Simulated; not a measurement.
# Image charges in a defect calculation: H_F in BaF₂

H on an F site (H_F) in BaF₂ (Fm3̄m), in a supercell of 54 atoms. The total energies were computed with PBEsol. The same total energies are turned into formation energies twice: with the image charges screened by the host's static dielectric constant, and with no image correction.

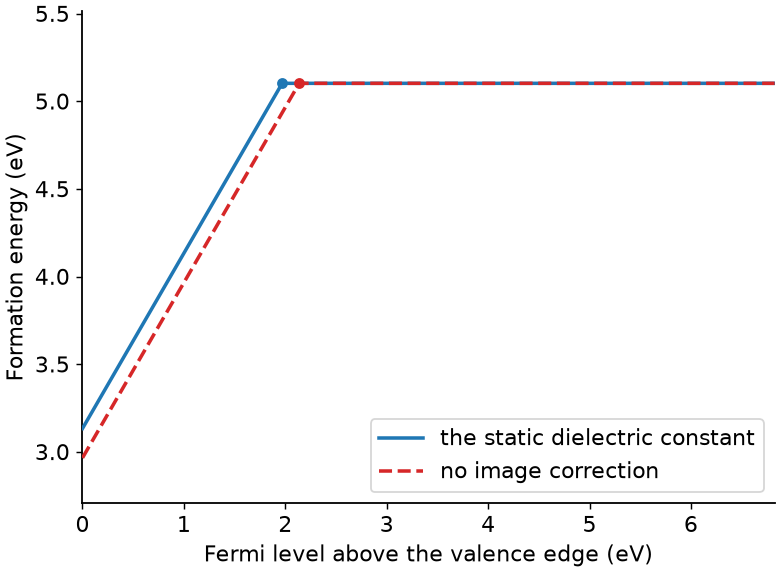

```
charge state  static dielectric constant (eV)  no image correction (eV)  difference (eV)
          +1                             3.13                      2.97            −0.17
           0                             5.10                      5.10             0.00
          −1                            12.11                     11.94            −0.17
```

A very large dielectric constant was given, which removes the image correction; the state −1 shifts down by 0.17 eV, while the neutral one stays. ε(+1/0) moves from 1.97 to 2.14 eV above the valence edge. Energies are for the Fermi level at the valence edge, with pure elements as references.

Wall times in the study that this comes from, which may hold more runs than are used here, all on 4 threads of Arm Neoverse V2, shared host:

| run | level | formula | atoms | charge | k-mesh | cutoff | runs | wall time |
| --- | --- | --- | --- | --- | --- | --- | --- | --- |
| relaxation of atoms | PBEsol, spin-polarised | Ba18HF35 | 54 | -1 | 1×1×1 | 420 eV | 1 | 3.2 min |
| relaxation of atoms | PBEsol | Ba18HF35 | 54 | 0 | 1×1×1 | 420 eV | 1 | 52 s |
| relaxation of atoms | PBEsol, spin-polarised | Ba18HF35 | 54 | +1 | 1×1×1 | 420 eV | 1 | 2.7 min |
| relaxation of atoms and bands | PBEsol | BaF2 | 3 | 0 | 2×3×3 | 420 eV | 1 | 3.2 s |
| SCF and fields at the nuclei, from a saved state | PBEsol, spin-polarised | Ba18HF35 | 54 | -1 | 2×2×2 | 420 eV | 1 | 3.7 min |
| SCF, from a saved state | PBEsol | Ba18HF35 | 54 | 0 | 2×2×2 | 420 eV | 3 | 84 to 93 s each |
| SCF and fields at the nuclei, from a saved state | PBEsol, spin-polarised | Ba18HF35 | 54 | +1 | 2×2×2 | 420 eV | 1 | 2.8 min |
| SCF and bands | PBEsol | BaF2 | 3 | 0 | 4×6×6 | 420 eV | 1 | 3.5 s |
| place-levels (post-processing) | PBEsol | Ba18HF35 | 54 | 0 | – | – | 1 | 0.34 s |
| place-levels (post-processing) (altered settings) | PBEsol | Ba18HF35 | 54 | 0 | – | – | 1 | 0.41 s |

Each time is that of one step. Some steps read the files of earlier runs, which need not all be listed here.
